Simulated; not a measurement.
# AlH4 (doublet): the correlation ladder at distance Al1–H4 along a hydrogen transfer = 1.784 Å, cc-pVDZ, part 2 of 2

Gaussian basis; cc-pVDZ, core rule «outside noble gas», up to 5 orbitals frozen. Earlier steps stand in the parts before.

## Step 9: CCSDTQ on ROHF

in.yaml reads:

```yaml
crystal:
  periodic: [false, false, false]
  atoms:
    - {symbol: Al, position_ang: [-0.104721, 0.000000, 0.000000]}
    - {symbol: H, position_ang: [-0.897645, 1.373384, 0.000000]}
    - {symbol: H, position_ang: [-0.897644, -1.373384, 0.000000]}
    - {symbol: H, position_ang: [1.679279, 0.000000, 0.000000]}
    - {symbol: H, position_ang: [2.919279, 0.000000, 0.000000]}
basis:
  gaussian: {orbitals: cc-pVDZ}
magnetization: {spin_polarized: false, initial_magnetization: 1}
correlation: {method: ccsdtq, electrons: outside_noble_gas}
```

Launch:

```bash
$ dft run in.yaml --threads 2 --pin off --events-out ev --progress --plain --max-ram 16896MiB --backend cuda --devices 0, --max-vram 18GiB
```

Log (excerpt; [...] marks lines left out):

```text
Functional definition: HF
  name "HF"
  cite "Fock, Z. Phys. 61, 126 (1930) doi:10.1007/BF01340294"
  parent pbe
[...]
681 factors; integrals over basis functions are off by at most 2.2e-7 eV
[...]
mean field -6642.47184042 eV, -244.1063377063 hartree, gradient 8.3e-6 eV, S^2 0.750000; 1 other end points of the search recorded, 0 dependent functions left out
determinant -6642.47184042 eV, -244.1063377063 hartree, with singles and doubles -6645.64126290 eV, -244.2228118340 hartree
determinant -6639.57116401 eV, -243.9997398142 hartree, with singles and doubles -6643.35617135 eV, -244.1388362685 hartree
5 core orbitals not correlated: weight in the atoms' cores, before any rotation towards them, 1.000 or more for the frozen orbitals, at most 0.000 for the correlated occupied ones
reference -6642.47184042 eV, -244.1063377063 hartree; 4, 3 occupied and 29, 30 virtual orbitals, 681 factors
second order -2.31844361 eV of doubles, -0.07011840 eV of singles
cycle   1  -2.91706166 eV  change   -5.3e-1 eV  update   6.3e-2
[...]
cycle  16  -3.23375044 eV  change    5.6e-7 eV  update   5.0e-7
Total energy: -6645.70559086 eV, -244.2251758432 hartree
```

It took 8.5 s on 1 × H100 (card shared with other runs) with 2 threads of AMD EPYC 7R13, shared host; peak host memory 0.86 GiB.

From the report: correlation -3.2338 eV; T1 0.034; largest double amplitude 0.05.

## Step 10: CCSDTQ on UHF

in.yaml: that of step 9 with these lines changed.

```diff
@@ -10,3 +10,3 @@
   gaussian: {orbitals: cc-pVDZ}
-magnetization: {spin_polarized: false, initial_magnetization: 1}
+magnetization: {spin_polarized: true, initial_magnetization: 1}
 correlation: {method: ccsdtq, electrons: outside_noble_gas}
```

Launched as before.

Log (excerpt; [...] marks lines left out):

```text
Functional definition: HF
  name "HF"
  cite "Fock, Z. Phys. 61, 126 (1930) doi:10.1007/BF01340294"
  parent pbe
[...]
681 factors; integrals over basis functions are off by at most 2.2e-7 eV
[...]
mean field -6642.62601948 eV, -244.1120036822 hartree, gradient 9.5e-6 eV, S^2 0.779945; 1 other end points of the search recorded, 0 dependent functions left out
determinant -6642.62601948 eV, -244.1120036822 hartree, with singles and doubles -6645.64399218 eV, -244.2229121332 hartree
determinant -6639.71465382 eV, -244.0050129678 hartree, with singles and doubles -6643.34444971 eV, -244.1384055062 hartree
5 core orbitals not correlated: weight in the atoms' cores, before any rotation towards them, 1.000 or more for the frozen orbitals, at most 0.000 for the correlated occupied ones
reference -6642.62601948 eV, -244.1120036822 hartree; 4, 3 occupied and 29, 30 virtual orbitals, 681 factors
second order -2.25157479 eV of doubles, -0.00000000 eV of singles
cycle   1  -2.76642379 eV  change   -5.1e-1 eV  update   6.0e-2
[...]
cycle  17  -3.07965608 eV  change    1.1e-7 eV  update   3.1e-7
Total energy: -6645.70567556 eV, -244.2251789556 hartree
```

It took 15 s on 1 × H100 (card shared with other runs) with 2 threads of AMD EPYC 7R13, shared host; peak host memory 0.86 GiB.

From the report: ⟨S²⟩ of the determinant 0.780 (pure doublet: 0.75); correlation -3.0797 eV; T1 0.019; largest double amplitude 0.05.

## Step 11: CASSCF and MRCISD+Q, 3 electrons in 3 orbitals

in.yaml: that of step 10 with these lines changed.

```diff
@@ -10,3 +10,3 @@
   gaussian: {orbitals: cc-pVDZ}
-magnetization: {spin_polarized: true, initial_magnetization: 1}
-correlation: {method: ccsdtq, electrons: outside_noble_gas}
+magnetization: {spin_polarized: false, initial_magnetization: 1}
+correlation: {method: fic_mrcisd_q, electrons: outside_noble_gas, active_space: {window: {electrons: 3, orbitals: 3}}}
```

Launch:

```bash
$ dft run in.yaml --threads 1 --pin off --events-out ev --progress --plain --max-ram 2816MiB --backend cpu
```

Log (excerpt; [...] marks lines left out):

```text
Functional definition: HF
  name "HF"
  cite "Fock, Z. Phys. 61, 126 (1930) doi:10.1007/BF01340294"
  parent pbe
[...]
354 factors; integrals over basis functions are off by at most 1.1e-3 eV
[...]
mean field -6642.47179694 eV, -244.1063361085 hartree, gradient 8.1e-6 eV, S^2 0.750000; 0 other end points of the search recorded, 0 dependent functions left out
reference -6642.47179694 eV, -244.1063361085 hartree; 9, 8 occupied and 29, 30 virtual orbitals, 354 factors
state -6643.03346543 eV, -244.1269770448 hartree
contracted CI cycle   1: correlation 0.00000000 eV, 0.0000000000 hartree, residual 1.18e1 eV
contracted CI cycle   2: correlation -2.44699046 eV, -0.0899252409 hartree, residual 1.95e0 eV
contracted CI cycle   3: correlation -2.52084155 eV, -0.0926392181 hartree, residual 5.23e-1 eV
contracted CI cycle   4: correlation -2.52701703 eV, -0.0928661628 hartree, residual 1.72e-1 eV
contracted CI cycle   5: correlation -2.52764942 eV, -0.0928894031 hartree, residual 6.14e-2 eV
contracted CI cycle   6: correlation -2.52772979 eV, -0.0928923565 hartree, residual 2.31e-2 eV
contracted CI cycle   7: correlation -2.52774175 eV, -0.0928927961 hartree, residual 7.94e-3 eV
contracted CI cycle   8: correlation -2.52774303 eV, -0.0928928428 hartree, residual 2.67e-3 eV
contracted CI cycle   9: correlation -2.52774317 eV, -0.0928928481 hartree, residual 8.16e-4 eV
state -6643.03346543 eV, -244.1269770448 hartree; corrected -6645.71108183 eV, -244.2253776324 hartree
Total energy: -6645.71108183 eV, -244.2253776324 hartree
```

Wall time 0.73 s (1 thread of AMD EPYC 7R13, shared host).

From the report: 9 determinants; active occupations 1.96, 1.00, 0.04.

## Step 12: CASSCF and NEVPT2, 3 electrons in 3 orbitals

in.yaml: that of step 11 with these lines changed.

```diff
@@ -11,2 +11,2 @@
 magnetization: {spin_polarized: false, initial_magnetization: 1}
-correlation: {method: fic_mrcisd_q, electrons: outside_noble_gas, active_space: {window: {electrons: 3, orbitals: 3}}}
+correlation: {method: sc_nevpt2, electrons: outside_noble_gas, active_space: {window: {electrons: 3, orbitals: 3}}}
```

Same command.

Log:

```text
Functional definition: HF
  name "HF"
  cite "Fock, Z. Phys. 61, 126 (1930) doi:10.1007/BF01340294"
  parent pbe
  exchange = exact_x
  correlation = 0
354 factors; integrals over basis functions are off by at most 1.1e-3 eV
mean field evaluation 1: about -6641.5844 eV, gradient 8.0e0 eV
mean field evaluation 2: about -6641.6015 eV, gradient 8.1e0 eV
mean field evaluation 4: about -6642.4007 eV, gradient 1.3e0 eV
mean field evaluation 8: about -6642.4707 eV, gradient 2.1e-1 eV
mean field -6642.47179694 eV, -244.1063361085 hartree, gradient 8.1e-6 eV, S^2 0.750000; 0 other end points of the search recorded, 0 dependent functions left out
reference -6642.47179694 eV, -244.1063361085 hartree; 9, 8 occupied and 29, 30 virtual orbitals, 354 factors
state -6643.03346543 eV, -244.1269770448 hartree
state -6643.03346543 eV, -244.1269770448 hartree; corrected -6644.96366857 eV, -244.1979107019 hartree
Total energy: -6644.96366857 eV, -244.1979107019 hartree
```

It took 0.58 s on 1 thread of AMD EPYC 7R13, shared host.

From the report: 9 determinants; active occupations 1.96, 1.00, 0.04.

## Step 13: Full CI

in.yaml: that of step 12 with these lines changed.

```diff
@@ -11,2 +11,2 @@
 magnetization: {spin_polarized: false, initial_magnetization: 1}
-correlation: {method: sc_nevpt2, electrons: outside_noble_gas, active_space: {window: {electrons: 3, orbitals: 3}}}
+correlation: {method: fci, electrons: outside_noble_gas}
```

Launch:

```bash
$ dft run in.yaml --threads 2 --pin off --events-out ev --progress --plain --max-ram 16896MiB --backend cuda --devices 0, --max-vram 18GiB
```

Log:

```text
Functional definition: HF
  name "HF"
  cite "Fock, Z. Phys. 61, 126 (1930) doi:10.1007/BF01340294"
  parent pbe
  exchange = exact_x
  correlation = 0
681 factors; integrals over basis functions are off by at most 2.2e-7 eV
mean field evaluation 1: about -6641.5843 eV, gradient 8.0e0 eV
mean field evaluation 2: about -6641.6016 eV, gradient 8.1e0 eV
mean field evaluation 4: about -6642.4008 eV, gradient 1.3e0 eV
mean field evaluation 8: about -6642.4708 eV, gradient 2.1e-1 eV
mean field -6642.47184042 eV, -244.1063377063 hartree, gradient 8.3e-6 eV, S^2 0.750000; 0 other end points of the search recorded, 0 dependent functions left out
mean field evaluation 16: about -6642.3616 eV, gradient 3.0e0 eV
5 core orbitals not correlated: weight in the atoms' cores, before any rotation towards them, 1.000 or more for the frozen orbitals, at most 0.000 for the correlated occupied ones
reference -6642.47184042 eV, -244.1063377063 hartree; 4, 3 occupied and 29, 30 virtual orbitals, 681 factors
state -6645.70561243 eV, -244.2251766358 hartree
Total energy: -6645.70561243 eV, -244.2251766358 hartree
```

It took 7.5 s on 1 × H100 (card shared with other runs) with 2 threads of AMD EPYC 7R13, shared host; peak host memory 0.89 GiB.

From the report: 55,991,320 determinants, symmetry A1.

## Step 14: How many determinants matter

Natural occupations of the FCI state about the gap (report; correlated orbitals 1 to 10): 1.958, 1.950, 1.943, 0.994, 0.040, 0.021, 0.019, 0.013, 0.008, 0.008. The count of effectively unpaired electrons, Σ n²(2 − n)², is 1.04; a single determinant of this spin has 1.

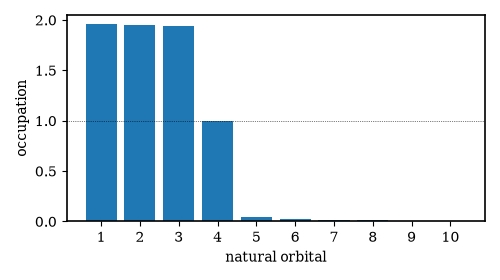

Natural occupations of the FCI state.

## Step 15: All levels against the top one

The yardstick is full CI for this spin, exact in this basis with these frozen cores. Rows without a time come out of other runs: HF, MP2 and CCSD of CCSD(T), CCSDT of CCSDT(Q), CASSCF and MRCISD of the multireference runs.

Differences are taken before rounding.

```
       method  energy from the lowest RHF (meV)  from FCI (meV)         time
          RHF                               0.0         +3233.8             
          UHF                            -154.2         +3079.6             
         RMP2                           -2388.5          +845.3             
         UMP2                           -2405.7          +828.1             
         CISD                           -3030.9          +202.9       0.58 s
        RCCSD                           -3170.0           +63.8             
        UCCSD                           -3172.8           +61.0             
     RCCSD(T)                           -3215.6           +18.3        1.1 s
     UCCSD(T)                           -3215.8           +18.0        1.1 s
      BCCD(T)                           -3216.4           +17.4        1.4 s
       RCCSDT                           -3231.9            +1.9             
       UCCSDT                           -3232.1            +1.7             
    RCCSDT(Q)                           -3233.2            +0.6          5 s
    UCCSDT(Q)                           -3233.4            +0.5        4.9 s
      RCCSDTQ                           -3233.8             0.0  8.5 s (GPU)
      UCCSDTQ                           -3233.9            -0.1   15 s (GPU)
  CASSCF pair                            -561.7         +2672.1             
  NEVPT2 pair                           -2491.9          +741.9       0.58 s
  MRCISD pair                           -3089.4          +144.4             
MRCISD+Q pair                           -3239.3            -5.5       0.73 s
          FCI                           -3233.8               0  7.5 s (GPU)
```

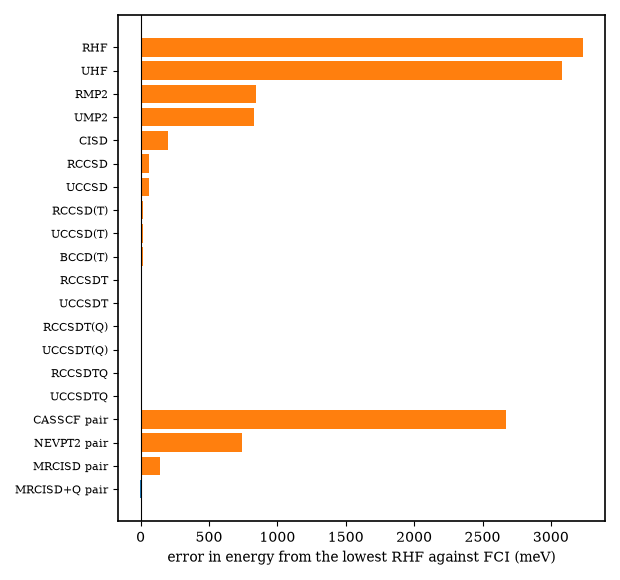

Error of each method against FCI.

Some runs used a GPU and others CPU threads alone; cost is compared among the CPU runs only.

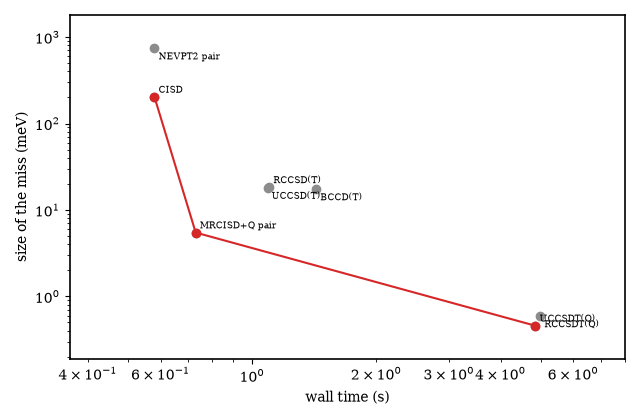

Accuracy for the time spent; red marks the levels that beat every quicker one drawn. Times are from a shared host.

## Step 16: What came out

This closing draws on all 2 parts.

| quantity | value |
| --- | --- |
| FCI below the RHF energy | -3.2338 eV |
| RMP2 from FCI | +845.3 meV |
| UMP2 from FCI | +828.1 meV |
| RCCSD from FCI | +63.8 meV |
| RCCSD(T) from FCI | +18.3 meV |
| UCCSD(T) from FCI | +18.0 meV |
| RCCSDT(Q) from FCI | +0.6 meV |
| UCCSDT(Q) from FCI | +0.5 meV |
| NEVPT2 pair from FCI | +741.9 meV |
| MRCISD+Q pair from FCI | -5.5 meV |
| levels within 1 kcal/mol (43 meV) | RCCSD(T), UCCSD(T), BCCD(T), RCCSDT, UCCSDT, RCCSDT(Q), UCCSDT(Q), RCCSDTQ, UCCSDTQ, MRCISD+Q pair |
| T1 diagnostic | 0.033 |
| effectively unpaired electrons | 1.04 |

What this shows: RCCSD(T) misses by +18.3 meV, 0.6 % of the correlation energy. MRCISD+Q pair falls below full CI: the +Q correction isn't variational, and the cores differ from full CI's. One determinant dominates. Of the multireference levels listed MRCISD+Q pair comes nearest in total energy (-5.5 meV), which doesn't show that its space is the better one. These misses are within one basis, not against nature; the frozen cores of restricted and unrestricted runs differ, which can shift their rows.

UCCSDT(Q) reaches 0.5 meV from the reference in 4.9 s; the quickest level in the cost chart, CISD, takes 0.58 s and misses by 202.9 meV.
